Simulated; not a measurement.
Run report: TiPd, single-point calculation

System: TiPd (Pm-3m, 2 atoms in the cell).
Method: DFT PBE, scalar-relativistic, plane waves, PAW, no spin polarisation.

The structure derives from an entry of the Crystallography Open Database. Figures and captions count atoms from 1; the log counts them from 0 in places.

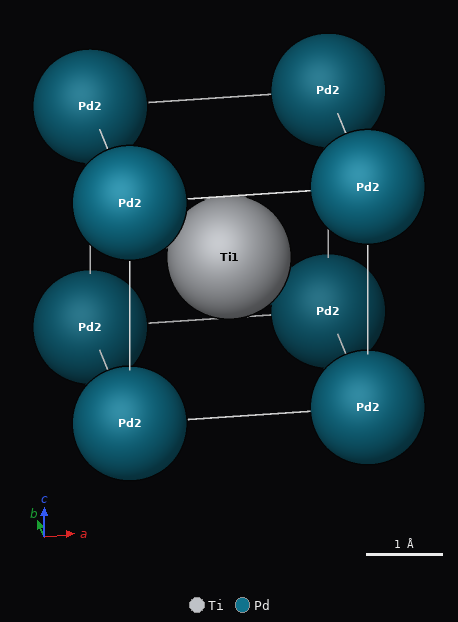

**Figure 1.** The structure as given in the input (spheres-only view of the cell of the calculation, seen at an oblique angle; atoms are numbered from 1 in the order of the input).

**Input file**
```yaml
crystal:
  lattice:
    - [3.18, 0.0, 0.0]
    - [0.0, 3.18, 0.0]
    - [0.0, 0.0, 3.18]
  atoms:
    - { symbol: Ti, position: [0.5, 0.5, 0.5] }
    - { symbol: Pd, position: [0.0, 0.0, 0.0] }
basis:
  ecutwfc: 420
  fft_grid_basis: typed
kpoints:
  mp_grid: { grid: [10, 10, 10] }
hamiltonian:
  xc: pbe
  pseudopotentials: { kind: paw }
scf:
  occupations: { method: gaussian, width: 0.05 }
  n_extra_bands: 6
output:
  forces: true
  stress: false
  eigenvalues: true
  bader: false
  write_density: false
  volumetric_format: npy
  band_densities:
    - { e_range: [-0.25, 0.25] }
    - { e_range: [-1.2, 0.0] }
    - { e_range: [-7.29, -4.85] }
    - { e_range: [-4.85, -2.42] }
  dos:
    e_range: [-30, 8]
    de: 0.02
    method: { smearing: { sigma: 0.03, scheme: gaussian } }
    projected: { site_lists: { Pd: [Pd], Ti: [Ti] } }
checkpoint:
  read: start.run
  write: ck
  compress: false
  write_wavefunctions: false
  write_every: 100000
```

Launched with:
```bash
dft run input.yaml --threads 1 --pin off --max-ram 2560MiB --backend cpu --events-out ev --progress --plain --runs-dir out
```

**The program's output**
```
scf.n_extra_bands = 6 over 15 filled bands (N_el = 30.0): the run solves 21 bands
Engine: dft, aarch64-unknown-linux-gnu
Pseudopotentials: kind: paw
Pseudopotential: Ti, paw, valence charge 12, recommended cutoff 420 eV (normal), Ti.paw
Pseudopotential: Pd, paw, valence charge 18, recommended cutoff 420 eV (normal), Pd.paw
Functional definition: PBE
  parameter kappa = 0.804
  parameter beta = 0.06672455060314922
  exchange = pbe_x(kappa = kappa, mu = beta*pi^2/3)
  correlation = pbe_c(beta = beta)
Crystal: 2 atoms, lattice volume = 32.157 Å³
Basis set: ecut = 420 eV, 619 PW (Γ), exchange–correlation on 48×48×48 points (8 copies of the dense FFT grid, shifted against one another)
Bands: 21, of which v1, the nominal top of the filled ones, is band 15 counted from 1 (14 counted from 0)
Symmetry: 48 space group operations
Space group: Pm-3m (ITA 221), of the structure as read, at distance tolerance 3.2e-5 Å
k-points: 56 of 1000
Non-local potential: Ti, projectors of the file, l = 0: 3, l = 1: 2, l = 2: 3, l = 3: 1
Non-local potential: Pd, projectors of the file, l = 0: 2, l = 1: 2, l = 2: 2, l = 3: 1
PAW form: soft (Blöchl's): semilocal exchange-correlation on the pseudo side does not see the compensation charge
PAW one-centre angular grid: Ti, 590 points (default); XC on 64 Gauss nodes
PAW one-centre angular grid: Pd, 590 points (default); XC on 64 Gauss nodes
Initial density: read from a saved state, or passed on in memory by an earlier SCF of this step, an earlier step, the calling program or the single point that the run made first
Stability of the state it starts from, as read at its close in the unpolarized treatment: not read negative (Ritz values of 1 − χ₀K, real part plus size of imaginary part, from 1.0 to 1.7, by its mixing steps under the symmetry group of the SCF that read it)
Initial wavefunctions: pseudopotential atomic-orbital guess
Functional: x = pbe(κ = 0.804, μ = 0.2195149727645171), c = pbe(β = 0.06672455060314922)
iter 1 solved again at ethr=3.74e-8 eV; its pass at ethr=3.10e-3 eV (dr2=1.12e-5 eV) is discarded
SCF iter   1: F=—  HF=-9473.457565 eV  |F-HF|=—  |Δ(HF+E_count)|=         —  Δρ=3.42e-6  dr2=1.92e-9  ethr=3.74e-8  ⟨swp⟩=2.9  Hψ=7551  notcnv=0
preconditioner: auto → none  [metal: Δε(μ)=0.051 eV  Ē_g=6.254 eV  σ=0.050 eV  W_gap=0.49  n_scr=6 (ndim 8)  ℏωp=24.5 eV  f_vac=0.000  D(μ)=1.87/eV (n_scr^D=18)]
SCF iter   2: F=-9473.457565 eV  HF=-9473.457565 eV  |F-HF|=3.87e-10  |Δ(HF+E_count)|=   1.05e-8  Δρ=1.25e-6  dr2=1.44e-10  ethr=6.39e-12  ⟨swp⟩=5.0  Hψ=3955  notcnv=0
SCF 1 converged in 2 iterations: F = -9473.457565 eV  dr2 = 1.44e-10
  greatest PAW one-centre occupation: 0.999 electrons in one spin orbital (limit 2), on the Pd atom at site 1 (counted from 0), in its partial waves of l = 0
SCF converged after 2 iterations
Free energy (F): -9473.457565 eV
Harris-Foulkes:  -9473.457565 eV  (|F-HF|=3.87e-10)
Internal energy: -9473.455232 eV  (E = F + TS)
E sigma→0 (E₀):  -9473.456398 eV
Entropy (-TS):   -0.002333 eV (-1.166 meV/atom)
Fermi energy:    16.934433 eV
--- Per-component energies (eV) ---
  E_band       = -329.867514
  E_kinetic    = 785.191623
  E_local      = -2749.632306  (includes V_loc(G=0)·N_el)
  E_nonlocal   = 222.535221
  E_hartree    = 1122.714172
  E_xc         = -266.944191
  E_vxc        = -334.616684  (∫ρ·V_xc dr)
  E_paw        = -4796.564618  (= ΣΔE_a)
  E_vpaw       = -498.773889  (= ΣTr[D̂ρ^β])
  E_aug_tail   = 0.000351  (compensation charges beyond the density's cutoff)
  E_ewald      = -3790.755485
  E_smearing   = -0.002333  (= −TS)
  E_closure    = -0.000000  (closes the sum)
  Σ components = -9473.457565   (vs F -9473.457565, Δ=0.00e0)
--- Forces (eV/Å), atoms counted from 1 ---
  atom   1  Ti     0.00000000     0.00000000     0.00000000
  atom   2  Pd    -0.00000000     0.00000000     0.00000000
  max |Σ_I F_I| component: 6.31e-30 eV/Å
--- Band table (eV; the first three rows and the last of 56) ---
  k-point 0: bands = ["-68.1409", "-40.6068", "-33.8373", "-33.8373", "-33.8373", "-16.7648", "-16.7648", "-16.7648", "9.6631", "11.8677", "11.8677", "13.9531", "13.9531", "13.9531", "17.3778", "17.3778", "19.0263", "19.0263", "19.0263", "24.9056", "24.9056"]
  k-point 1: bands = ["-68.1407", "-40.6057", "-33.8410", "-33.8369", "-33.8369", "-16.7803", "-16.7641", "-16.7641", "9.8432", "11.9342", "11.9708", "13.9224", "13.9224", "13.9864", "17.2722", "17.4153", "18.7947", "18.7947", "18.9728", "24.0934", "25.3593"]
  k-point 2: bands = ["-68.1401", "-40.6029", "-33.8507", "-33.8359", "-33.8359", "-16.8205", "-16.7622", "-16.7622", "10.3576", "12.1211", "12.2556", "13.8441", "13.8441", "14.0769", "16.9827", "17.4791", "18.2845", "18.2845", "18.8299", "22.4364", "26.5311"]
  k-point 55: bands = ["-68.1340", "-40.5666", "-33.8721", "-33.8721", "-33.8721", "-16.8906", "-16.8906", "-16.8906", "12.6106", "12.6106", "12.6106", "15.0723", "15.0723", "15.2699", "15.2699", "15.2699", "19.2265", "19.2265", "23.7128", "25.1101", "25.1101"]
--- Band densities, each state counted as filled ---
  window                                       electrons  max residual (eV)  cut levels
  e_range: [-0.25, 0.25]                        1.736000             2.4e-4           0
  e_range: [-1.2, 0]                            2.150000             2.3e-6           0
  e_range: [-7.29, -4.85]                       1.298000             2.2e-6           0
  e_range: [-4.85, -2.42]                       9.516000             2.2e-6           0
```

**Results in brief**

```csv
quantity,value
outcome,converged
space group (tolerance 0.01 Å),Pm-3m (221)
electrons treated,30
free energy,−9473.4576 eV
Fermi energy,16.934 eV
gap on the k-point mesh,none (metallic)
largest force (length of the vector),under 0.001 eV/Å
hardware,"1 thread of Arm Neoverse V1, 112 GiB of memory available, shared host"
wall time,2.3 s
peak memory,0.31 GiB
```
